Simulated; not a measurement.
# Te2Pd (layers cut from the bulk crystal): band gap by G0W0 on PBE

Aim: the quasiparticle gap of Te2Pd (layers cut from the bulk crystal), starting from PBE.

Method: PBE, then G0W0 on it, plane waves, PAW.

### 1. Set-up

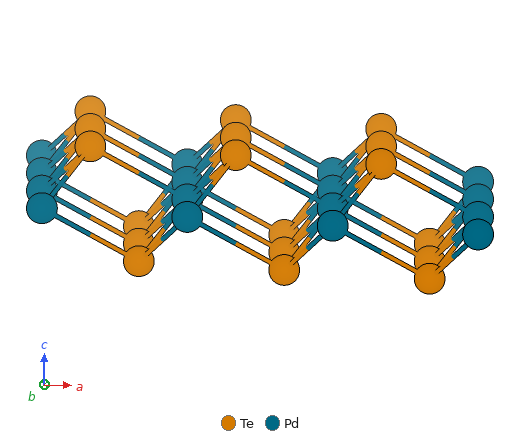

The cell as given, nearly edge on (tellurium orange, palladium blue). 3×3×1 cells are drawn. Some periodic images of atoms are drawn too.

The cell holds 3 atoms: 2 Te and 1 Pd. Its edges and angles: a = 4.037 Å, b = 4.037 Å, c = 32.300 Å, α = 90.0°, β = 90.0°, γ = 120.0°. It derives from Te2Pd. Vacuum lies along c.

The start is a generated structure, not a measured one. At the settings of the band run the largest force is still 0.08 eV/Å. Spin-orbit coupling is left out unless a step names it. The default PAW set here is soft_2. Its files were made with PBE. The Coulomb interaction is cut off across the vacuum.

### 2. Relaxation

A relaxation at this level of theory: leftover forces would pass straight into the levels.

This step: DFT, PBE-D3(BJ), plane waves, PAW.

The input, input.yaml:

```yaml
crystal:
  lattice:
    - [4.0365, 0.0, 0.0]
    - [-2.01825, 3.4957115424, 0.0]
    - [0.0, 0.0, 32.3]
  atoms:
    - { symbol: Te, position: [0.66666667, 0.33333333, 0.4603235261] }
    - { symbol: Pd, position: [0.0, 0.0, 0.5] }
    - { symbol: Te, position: [0.33333333, 0.66666667, 0.5396764739] }
  periodic: [true, true, false]
kpoints:
  mp_grid: { grid: [6, 6, 1] }
hamiltonian:
  xc: pbe
  dispersion: d3bj
scf:
  occupations: { method: fermi_dirac, width: 0.02 }
relax:
  f_tol: 0.01
  max_steps: 100
  cell: {}
output:
  write_density: true
  write_potential: true
  elf: true
  volumetric_format: npy
```

Launch:

```
$ dft run input.yaml --threads 4 --pin off --max-ram 17510MiB --backend cpu --events-out ev --progress --plain --runs-dir out
```

Numbers of over 12 decimals in the logs are rounded to 6 here.

The program printed:

```text
Engine: dft, aarch64-unknown-linux-gnu
Pseudopotentials: kind: paw
Pseudopotential: Te, paw, valence charge 16, recommended cutoff 420 eV (normal), Te.paw
Pseudopotential: Pd, paw, valence charge 18, recommended cutoff 420 eV (normal), Pd.paw
Functional definition: PBE
  parameter kappa = 0.804
  parameter beta = 0.066725
  exchange = pbe_x(kappa = kappa, mu = beta*pi^2/3)
  correlation = pbe_c(beta = beta)
Crystal: 3 atoms, lattice volume = 455.767 Å³
Basis set: ecut = 420 eV, 8927 PW (Γ), exchange–correlation on 54×54×432 points (8 copies of the dense FFT grid, shifted against one another)
Bands: 30, of which v1, the nominal top of the filled ones, is band 25 counted from 1 (24 counted from 0)
Symmetry: 12 space group operations
Space group: P-3m1 (ITA 164), of the structure as read, at distance tolerance 7.7e-5 Å
k-points: 7 of 36
Non-local potential: Te, projectors of the file, l = 0: 2, l = 1: 2, l = 2: 2, l = 3: 2
Non-local potential: Pd, projectors of the file, l = 0: 2, l = 1: 2, l = 2: 2, l = 3: 1
PAW form: soft (Blöchl's): semilocal exchange-correlation on the pseudo side does not see the compensation charge
PAW one-centre angular grid: Te, 590 points (default); XC on 64 Gauss nodes
PAW one-centre angular grid: Pd, 590 points (default); XC on 64 Gauss nodes
Initial density: superposition of atomic densities (neutral atoms: chi_scale 0, normalization atom), corrected by the library's trained network
Initial wavefunctions: pseudopotential atomic-orbital guess
Functional: x = pbe(κ = 0.804, μ = 0.219515), c = pbe(β = 0.066725)
SCF iter   1: F=—  HF=-20934.383547 eV  |F-HF|=—  |Δ(HF+E_count)|=         —  Δρ=1.89e-3  dr2=2.38e-2  ethr=1.77e-3  ⟨swp⟩=17.4  Hψ=1575  notcnv=0
preconditioner: auto → Resta (q_TF=auto, 1.888 Å⁻¹)  ε∞=2.0  [insulator: Δε(μ)=0.684 eV  Ē_g=8.275 eV  σ=0.020 eV  W_gap=1.00  n_scr=48 (ndim 8)  ℏωp=8.2 eV  f_vac=0.794  D(μ)=0.00/eV (n_scr^D=0)  ε∞_Penn≈2.0  vacuum switching on, ρ_ref=5.0e-3 e/Å³]
SCF iter   2: F=—  HF=-20934.381016 eV  |F-HF|=—  |Δ(HF+E_count)|=   2.53e-3  Δρ=2.16e-3  dr2=3.33e-2  ethr=4.76e-5  ⟨swp⟩=4.6  Hψ=628  notcnv=0  defer=2
SCF iter   3: F=—  HF=-20934.375993 eV  |F-HF|=—  |Δ(HF+E_count)|=   5.02e-3  Δρ=3.90e-4  dr2=8.30e-4  ethr=4.76e-5  ⟨swp⟩=3.0  Hψ=338  notcnv=0  defer=2
SCF iter   4: F=—  HF=-20934.376193 eV  |F-HF|=—  |Δ(HF+E_count)|=   2.00e-4  Δρ=6.76e-5  dr2=2.02e-5  ethr=1.66e-6  ⟨swp⟩=3.0  Hψ=497  notcnv=0  defer=2
SCF iter   5: F=—  HF=-20934.376285 eV  |F-HF|=—  |Δ(HF+E_count)|=   9.25e-5  Δρ=1.95e-5  dr2=2.33e-6  ethr=4.04e-8  ⟨swp⟩=3.7  Hψ=556  notcnv=0  defer=2
SCF iter   6: F=—  HF=-20934.376286 eV  |F-HF|=—  |Δ(HF+E_count)|=   7.87e-7  Δρ=7.08e-6  dr2=2.85e-7  ethr=4.66e-9  ⟨swp⟩=3.0  Hψ=439  notcnv=0  defer=2
SCF iter   7: F=-20934.376286 eV  HF=-20934.376286 eV  |F-HF|=3.71e-8  |Δ(HF+E_count)|=   1.54e-7  Δρ=1.75e-6  dr2=1.44e-8  ethr=2.00e-10  ⟨swp⟩=15.0  Hψ=1840  notcnv=0
SCF 1 converged in 7 iterations: F = -20934.376286 eV  dr2 = 1.44e-8
  greatest PAW one-centre occupation: 0.999 electrons in one spin orbital (limit 2), on the Pd atom at site 1 (counted from 0), in its partial waves of l = 0
relax step   1: F+E_penalty+E_count = -20934.37628641 eV  Δ(F+E_penalty+E_count) = +0.000e0 eV  max|allowed force component| = 7.393e-1 eV/Å  Δτ_max = 0.0000 Å  P = +1.081 N/m  Ω = 455.767 Å³  fix = [c, alpha, beta]  reactions: c +0.000 N/m  (7 SCF iters, dr2 threshold 1.00e-7 eV, accepted)
[...]
relax step   2: F+E_penalty+E_count = -20934.34374822 eV  Δ(F+E_penalty+E_count) = +3.254e-2 eV  max|allowed force component| = 8.440e-1 eV/Å  Δτ_max = 0.1994 Å  P = -2.867 N/m  Ω = 453.118 Å³  energy of the carried Pulay correction = +1.067e-4 eV  fix = [c, alpha, beta]  (8 SCF iters, dr2 threshold 3.00e-7 eV, rejected (line search))
[...]
relax step   3: F+E_penalty+E_count = -20934.44317902 eV  Δ(F+E_penalty+E_count) = -6.689e-2 eV  max|allowed force component| = 1.957e-2 eV/Å  Δτ_max = 0.0957 Å  P = -0.724 N/m  Ω = 451.332 Å³  energy of the carried Pulay correction = +1.790e-4 eV  fix = [c, alpha, beta]  reactions: c -0.000 N/m  (11 SCF iters, accepted)
[...]
relax step   4: F+E_penalty+E_count = -20934.44837683 eV  Δ(F+E_penalty+E_count) = -5.198e-3 eV  max|allowed force component| = 2.444e-2 eV/Å  Δτ_max = 0.0137 Å  P = -0.377 N/m  Ω = 446.094 Å³  energy of the carried Pulay correction = +3.927e-4 eV  fix = [c, alpha, beta]  reactions: c -0.000 N/m  (6 SCF iters, dr2 threshold 3.00e-7 eV, accepted)
[...]
relax step   5: F+E_penalty+E_count = -20934.44995495 eV  Δ(F+E_penalty+E_count) = -1.578e-3 eV  max|allowed force component| = 7.151e-4 eV/Å  Δτ_max = 0.0087 Å  P = +0.008 N/m  Ω = 441.606 Å³  energy of the carried Pulay correction = +5.778e-4 eV  fix = [c, alpha, beta]  reactions: c +0.000 N/m  (6 SCF iters, dr2 threshold 2.25e-7 eV, accepted)
[...]
relax step   6: F+E_penalty+E_count = -20934.44934081 eV  Δ(F+E_penalty+E_count) = +6.141e-4 eV  max|allowed force component| = 6.669e-4 eV/Å  Δτ_max = 0.0000 Å  P = +0.011 N/m  Ω = 441.606 Å³  fix = [c, alpha, beta]  reactions: c +0.000 N/m  stress off target by 1.06e-2 N/m on what of the cell is left free  SCF on the basis re-selected at this cell (its energy is not comparable with the rows above)  (7 SCF iters)
basis re-selected at this cell: Δ(F+E_penalty+E_count) = +6.141e-4 eV, ΔP = +0.002 N/m vs the last step (what re-selecting the basis moved, of the pressure what is left beyond the Pulay correction that the steps carried, after the strain that the cell walked since its last selection, with what the two solves' SCF thresholds leave and, on support functions, any second-order correction that the steps lacked; it is no m [...]
SCF converged after 7 iterations
Free energy (F): -20934.449341 eV
Harris-Foulkes:  -20934.449341 eV  (|F-HF|=7.28e-12)
Internal energy: -20934.449338 eV  (E = F + TS)
E sigma→0 (E₀):  -20934.449339 eV
Entropy (-TS):   -0.000003 eV (-0.001 meV/atom)
Fermi energy:    -4.334737 eV
--- Per-component energies (eV) ---
  E_band       = -1552.053150
  E_kinetic    = 874.241649
  E_local      = -115104.517174  (includes V_loc(G=0)·N_el)
  E_nonlocal   = -404.609647
  E_hartree    = 57295.829844
  E_xc         = -417.154369
  E_vxc        = -419.739395  (∫ρ·V_xc dr)
  E_paw        = -13074.687352  (= ΣΔE_a)
  E_vpaw       = -1089.088211  (= ΣTr[D̂ρ^β])
  E_aug_tail   = -0.000184  (compensation charges beyond the density's cutoff)
  E_ewald      = 49897.437951
  E_disp       = -0.990057  (pairwise vdW)
  E_smearing   = -0.000003  (= −TS)
  E_closure    = 0.000000  (closes the sum)
  Σ components = -20934.449341   (vs F -20934.449341, Δ=0.00e0)
--- Forces (eV/Å), atoms counted from 1 ---
  atom   1  Te    -0.00000000     0.00000000     0.00066693
  atom   2  Pd     0.00000000     0.00000000     0.00000000
  atom   3  Te    -0.00000000    -0.00000000    -0.00066693
  max |Σ_I F_I| component: 6.51e-19 eV/Å
--- 2D stress c σ (N/m, compression-positive) ---
        0.010580       0.000000      -0.000000
        0.000000       0.010580      -0.000000
       -0.000000      -0.000000       0.000000
  P = ½ c Tr σ = 0.0106 N/m
--- Band table (eV; the first three rows and the last of 7) ---
  k-point 0: bands = [... 21 lower, -6.6810, -5.3703, -4.5301, -4.5301, -2.8521, -2.8521, -0.7510, -0.5435, ... 1 higher]
  k-point 1: bands = [... 21 lower, -6.9666, -5.6001, -4.9888, -4.9427, -4.1116, -3.0437, -0.3005, -0.1454, ... 1 higher]
  k-point 2: bands = [... 21 lower, -7.4181, -6.8866, -5.9399, -5.7899, -3.9119, -3.1150, -0.6889, 0.4572, ... 1 higher]
  k-point 6: bands = [... 21 lower, -7.9240, -7.1489, -6.6422, -6.6422, -4.0489, -4.0489, 0.3407, 1.8200, ... 1 higher]
  the weakly bound empty levels are not read free of the cell's end (no_gap_told)
--- Relaxed structure (5 steps of the walk, 4 accepted, 1 SCFs on fresh bases) ---
  F+E_penalty+E_count = -20934.44934081 eV   max|allowed force component| = 6.669e-4 eV/Å   (the final SCF, on the basis selected at the relaxed cell)
  cell:  # Å, volume = 441.6062 Å³
    - [3.973297, 0, 0]
    - [-1.986648, 3.440976, 0]
    - [0, 0, 32.3]
  atoms:
    - { symbol: Te, position: [0.666667, 0.333333, 0.456666] }
    - { symbol: Pd, position: [0, 0, 0.5] }
    - { symbol: Te, position: [0.333333, 0.666667, 0.543334] }
```

Run time: 14 s. Hardware: 4 threads of Arm Neoverse V1, shared host; peak memory 0.77 GiB; 51 s of CPU time.

Step by step:

| step | energy less that of the first step (eV) | largest force component (eV/Å) | volume (Å³) |
| --- | --- | --- | --- |
| 1 | 0.0000 | 0.7393 | 455.77 |
| 2 | 0.0325 | 0.8440 | 453.12 |
| 3 | -0.0669 | 0.0196 | 451.33 |
| 4 | -0.0721 | 0.0244 | 446.09 |
| 5 | -0.0737 | 0.0007 | 441.61 |
| 6* | -0.0731 | 0.0007 | 441.61 |

Relaxation steps marked * repeat the geometry before them on a plane-wave basis chosen anew for their cell, so energy and pressure can jump there. Relaxation step 2 was tried and not accepted.

Forces are held to the 12 operations that the run works with; a distortion that breaks them can't arise in this run.

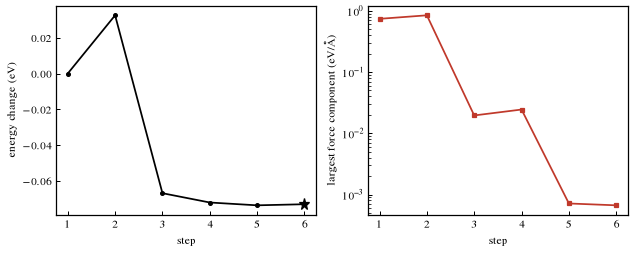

Energy and largest force along the relaxation. Stars mark steps on a basis chosen anew.

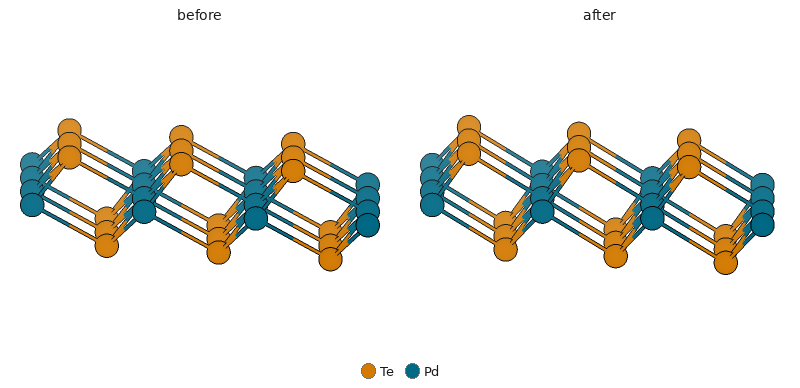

Before and after, at one scale.

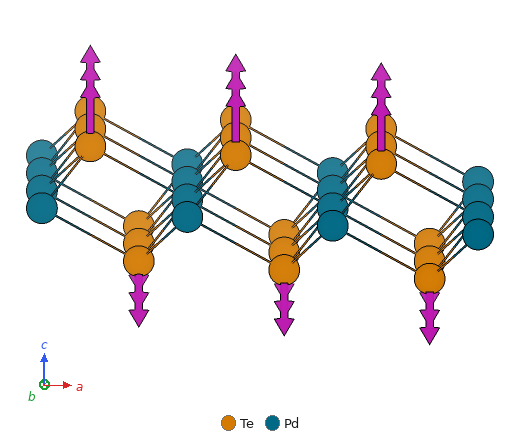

Displacements in the relaxation, exaggerated, measured against the changing cell; the longest in the cell stands for 0.12 Å. 3×3×1 cells are drawn. Some periodic images of atoms are drawn too.

| cell as run | before | after | change |
| --- | --- | --- | --- |
| a (Å) | 4.037 | 3.973 | -1.6 % |
| b (Å) | 4.037 | 3.973 | -1.6 % |

The atoms that moved most (Å, along periodic axes as changes of fractional coordinates times the final cell, across vacuum about the mean position):

| atom | dx | dy | dz | length |
| --- | --- | --- | --- | --- |
| Te3 | 0.000 | 0.000 | 0.118 | 0.118 |
| Te1 | 0.000 | 0.000 | -0.118 | 0.118 |

Final coordinates:

```cif
data_structure
_symmetry_space_group_name_H-M 'P 1'
_symmetry_Int_Tables_number 1
_cell_length_a 3.9733
_cell_length_b 3.9733
_cell_length_c 32.3000
_cell_angle_alpha 90.000
_cell_angle_beta 90.000
_cell_angle_gamma 120.000
_cell_volume 441.61
loop_
_atom_site_label
_atom_site_type_symbol
_atom_site_fract_x
_atom_site_fract_y
_atom_site_fract_z
_atom_site_occupancy
Te1 Te 0.66667 0.33333 0.45667 1
Pd2 Pd 0.00000 0.00000 0.50000 1
Te3 Te 0.33333 0.66667 0.54333 1
```

### 3. The PBE band structure

Levels along a band path, at the cheap level, show where the edges lie and whether the meshes to come will hold them.

This step: DFT, PBE, plane waves, PAW.

The cell differs from the one that the last finished run ended in (c 32.300 → 28.800 Å).

The input, input.yaml:

```yaml
crystal:
  lattice:
    - [3.9732966514, 0.0, 0.0]
    - [-1.9866483257, 3.4409758369, 0.0]
    - [0.0, 0.0, 28.8]
  atoms:
    - { symbol: Te, position: [0.6666666667, 0.3333333333, 0.4514001764] }
    - { symbol: Pd, position: [0.0, 0.0, 0.5] }
    - { symbol: Te, position: [0.3333333333, 0.6666666667, 0.5485998236] }
  periodic: [true, true, false]
kpoints:
  mp_grid: { grid: [6, 6, 1] }
  band_path:
    path:
      - [0, 0, 0]
      - [0.5, 0, 0]
      - [0.3333333333333, 0.3333333333333, 0]
      - [0, 0, 0]
    npoints: 10
hamiltonian:
  xc: pbe
scf:
  occupations: { method: fermi_dirac, width: 0.02 }
  n_extra_bands: 5
output:
  eigenvalues: true
  forces: true
  stress: true
  write_density: true
  write_potential: true
  elf: true
  volumetric_format: npy
```

The program printed:

```text
[...]
Crystal: 3 atoms, lattice volume = 393.754 Å³
Basis set: ecut = 420 eV, 7789 PW (Γ), exchange–correlation on 54×54×400 points (8 copies of the dense FFT grid, shifted against one another)
Bands: 30, of which v1, the nominal top of the filled ones, is band 25 counted from 1 (24 counted from 0)
Symmetry: 12 space group operations
[...]
k-points: 7 of 36
[...]
SCF iter   1: F=—  HF=-20933.466135 eV  |F-HF|=—  |Δ(HF+E_count)|=         —  Δρ=2.46e-3  dr2=3.83e-2  ethr=1.77e-3  ⟨swp⟩=17.0  Hψ=1535  notcnv=0
[...]
SCF iter   7: F=-20933.459285 eV  HF=-20933.459285 eV  |F-HF|=3.43e-8  |Δ(HF+E_count)|=   4.00e-7  Δρ=1.92e-6  dr2=2.15e-8  ethr=2.00e-10  ⟨swp⟩=21.0  Hψ=2107  notcnv=0
SCF 1 converged in 7 iterations: F = -20933.459285 eV  dr2 = 2.15e-8
[...]
NSCF: frozen V_eff on 31 k-points
SCF converged after 7 iterations
Free energy (F): -20933.459285 eV
[...]
Internal energy: -20933.459282 eV  (E = F + TS)
E sigma→0 (E₀):  -20933.459283 eV
Entropy (-TS):   -0.000003 eV (-0.001 meV/atom)
Fermi energy:    -4.334613 eV
[...]
--- Forces (eV/Å), atoms counted from 1 ---
  atom   1  Te    -0.00000000    -0.00000000    -0.08349571
  atom   2  Pd    -0.00000000     0.00000000     0.00000000
  atom   3  Te     0.00000000     0.00000000     0.08349571
  max |Σ_I F_I| component: 4.16e-17 eV/Å
--- 2D stress c σ (N/m, compression-positive) ---
        1.215359       0.000000       0.000000
        0.000000       1.215359       0.000000
        0.000000       0.000000       0.000000
  P = ½ c Tr σ = 1.2154 N/m
--- Band table (eV; the first three rows and the last of 7) ---
  k-point 0: bands = [... 21 lower, -6.6809, -5.3702, -4.5300, -4.5300, -2.8519, -2.8519, -0.7489 (-0.7507°), -0.5406, ... 1 higher]
  k-point 1: bands = [... 21 lower, -6.9665, -5.6000, -4.9887, -4.9426, -4.1114, -3.0436, -0.2976 (-0.3004°), -0.1404, ... 1 higher]
  k-point 2: bands = [... 21 lower, -7.4180, -6.8865, -5.9398, -5.7898, -3.9118, -3.1148, -0.6888, 0.4579, ... 1 higher]
  k-point 6: bands = [... 21 lower, -7.9239, -7.1488, -6.6420, -6.6420, -4.0488, -4.0488, 0.3408, 1.8201, ... 1 higher]
  ° read free of the cell's end (the report's vacuum.weakly_bound_levels)
```

Wall time 5.6 s (4 threads); peak memory 0.71 GiB; 19 s of CPU time.

Reading the cycles: dr2 is the Hartree energy of the density residual (eV), the measure of convergence; HF is the Harris–Foulkes estimate of the energy, which meets the free energy F at convergence.

Numbers from this step:

- filled bands: 25
- gap: 0.1755 eV
- valence top at: Γ
- conduction bottom at: k = (0.233, 0.233, 0.000)
- least direct gap: 0.6521 eV
- cell height: 28.80 Å
- thickness between outer atoms: 2.799 Å
- ionisation potential (top face): 4.530 eV
- electron affinity (top face): 4.354 eV

The gap is indirect, with the least direct gap 0.48 eV higher.

The electronic bands at the labelled points (eV, zero at the top of the highest nominally filled band):

| point | band 22 | band 23 | band 24 | band 25 | band 26 | band 27 | band 28 | band 29 |
| --- | --- | --- | --- | --- | --- | --- | --- | --- |
| Γ | -2.15 | -0.84 | 0.00 | 0.00 | 1.68 | 1.68 | 3.78 | 3.99 |
| M | -3.27 | -2.78 | -2.06 | -1.81 | 1.00 | 1.42 | 3.56 | 4.95 |
| K | -3.39 | -2.62 | -2.11 | -2.11 | 0.48 | 0.48 | 4.87 | 6.35 |
| Γ | -2.15 | -0.84 | 0.00 | 0.00 | 1.68 | 1.68 | 3.78 | 3.99 |

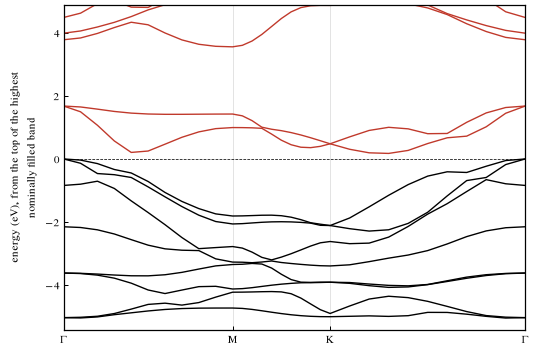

Electronic bands along the path; lines of filled and empty bands in two colours.

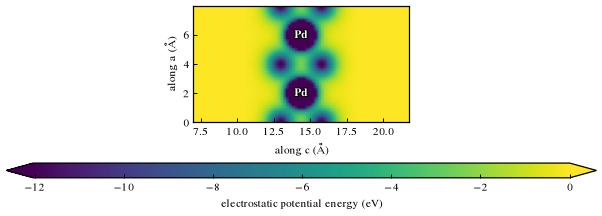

Electrostatic potential energy in the ca plane at fractional y = 0.000, with atoms of Pd within 0.2 Å of it. With pseudopotentials it is smooth inside the atoms' cores, unlike the true potential. The map starts off the cell's origin, so that atoms lie inside it. The far vacuum is left out of the map.

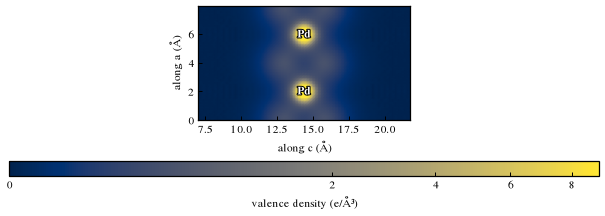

Valence density in the ca plane at fractional y = 0.000, with atoms of Pd within 0.2 Å of it. It is the smooth field of the valence electrons, not physical close to the nuclei. The map starts off the cell's origin, so that atoms lie inside it. The colour scale is stretched toward low values. The far vacuum is left out of the map.

[end of part 1 of 2]

[Paths, hosts, dates, memory and timing lines, banners, echoed tables and standing remarks are left out of the program output.]

[Logs are printed without paths, hosts, clocks, repeated set-up lines and the standing remarks that a program may print on its own settings, such as how far it seeks lower states.]

[Runs of the session that timed out or met a known fault of the program may be left out.]

[Cells called generated may have been cut or substituted from an entry of the Crystallography Open Database or the Materials Project.]

[Hosts, paths, dates, database ids (printed as entryN), source tags and the programs' standing remarks are cut or masked in the printed files.]
